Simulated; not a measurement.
# Sb_F in MgF₂: formation energy and charge states

Sb on an F site (Sb_F) in MgF₂ (P4₂/mnm), in a supercell of 72 atoms. The energies are PBEsol results of an electronic-structure code. Formation energies are given with chemical potentials of the pure elements. For F that is the F-rich limit. Other conditions shift all charge states alike, by an amount that depends on the compounds of Sb too. Each straight piece belongs to one charge state, whose charge is the slope; dots mark the transition levels.

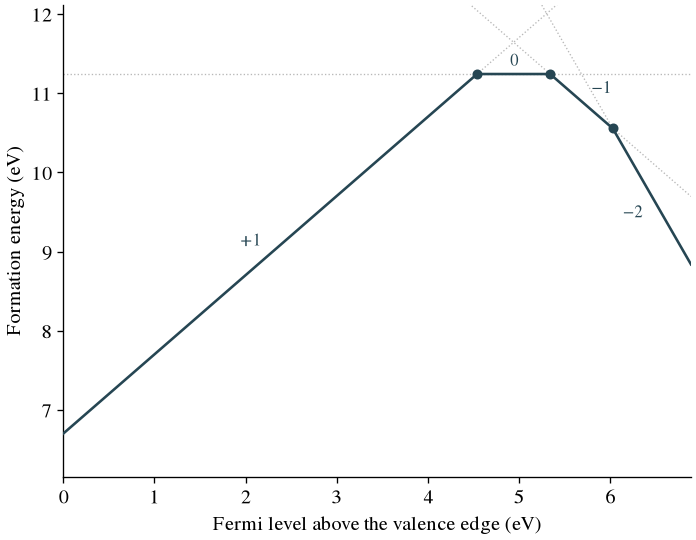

From the valence edge to the conduction edge the lowest charge state goes +1 → 0 → −1 → −2. The transition levels are ε(+1/0) = 4.54 eV, ε(0/−1) = 5.34 eV and ε(−1/−2) = 6.03 eV, counted from the valence edge.

| charge state | formation energy at the valence edge (eV) | at the conduction edge (eV) |
| --- | --- | --- |
| +1 | 6.70 | 13.59 |
| 0 | 11.24 | 11.24 |
| −1 | 16.58 | 9.70 |
| −2 | 22.61 | 8.84 |

Charge states from +1 to −2 were run. Charged states carry corrections for the periodic images and the potential's zero, of up to 0.71 eV. PBEsol gives a gap of 6.89 eV, probably less than the measured one, and it can misplace deep levels by an eV or more. Sb is taken from the pure element. If one of its compounds is more stable under these conditions, the defect costs more, by the same amount in every charge state.

Values given without a source come from calculations.

Measured cost of this study's runs, whether or not they are used above, all on 4 threads of Intel Xeon Platinum 8175M at 2.50GHz (Skylake/Cascade Lake), shared host:

| run | level | formula | atoms | charge | k-mesh | cutoff | runs | wall time |
| --- | --- | --- | --- | --- | --- | --- | --- | --- |
| relaxation of atoms | PBEsol | Mg24SbF47 | 72 | -2 | 1×1×1 | 420 eV | 1 | 2.4 min |
| relaxation of atoms | PBEsol, spin-polarised | Mg24SbF47 | 72 | -1 | 1×1×1 | 420 eV | 1 | 5.5 min |
| relaxation of atoms | PBEsol | Mg24SbF47 | 72 | 0 | 1×1×1 | 420 eV | 1 | 7.9 min |
| relaxation of atoms | PBEsol, spin-polarised | Mg24SbF47 | 72 | 0 | 1×1×1 | 420 eV | 1 | 8.3 min |
| relaxation of atoms | PBEsol, spin-polarised | Mg24SbF47 | 72 | +1 | 1×1×1 | 420 eV | 2 | 6.2 to 12 min each |
| relaxation of atoms | PBEsol | MgF2 | 18 | 0 | 2×2×1 | 420 eV | 1 | 2.5 s |
| SCF and bands | PBEsol | MgF2 | 6 | 0 | 6×6×9 | 420 eV | 2 | 3.1 to 3.8 s each |
| SCF, from a saved state | PBEsol | Mg24SbF47 | 72 | -2 | 2×2×2 | 420 eV | 1 | 66 s |
| SCF, from a saved state | PBEsol | Mg24SbF47 | 72 | 0 | 2×2×2 | 420 eV | 5 | 61 s to 2.3 min each |
| SCF and fields at the nuclei, from a saved state | PBEsol, spin-polarised | Mg24SbF47 | 72 | -1 | 2×2×2 | 420 eV | 1 | 2.6 min |
| SCF and fields at the nuclei, from a saved state | PBEsol, spin-polarised | Mg24SbF47 | 72 | 0 | 2×2×2 | 420 eV | 1 | 2.5 min |
| SCF and fields at the nuclei, from a saved state | PBEsol, spin-polarised | Mg24SbF47 | 72 | +1 | 2×2×2 | 420 eV | 2 | 2 to 2.2 min each |
| SCF | PBEsol | MgF2 | 18 | 0 | 4×4×2 | 420 eV | 1 | 1.5 s |
| place-levels (post-processing) | PBEsol | Mg24SbF47 | 72 | 0 | – | – | 1 | 0.93 s |

Each time is that of one step. Some steps read the files of earlier runs, which need not all be listed here.
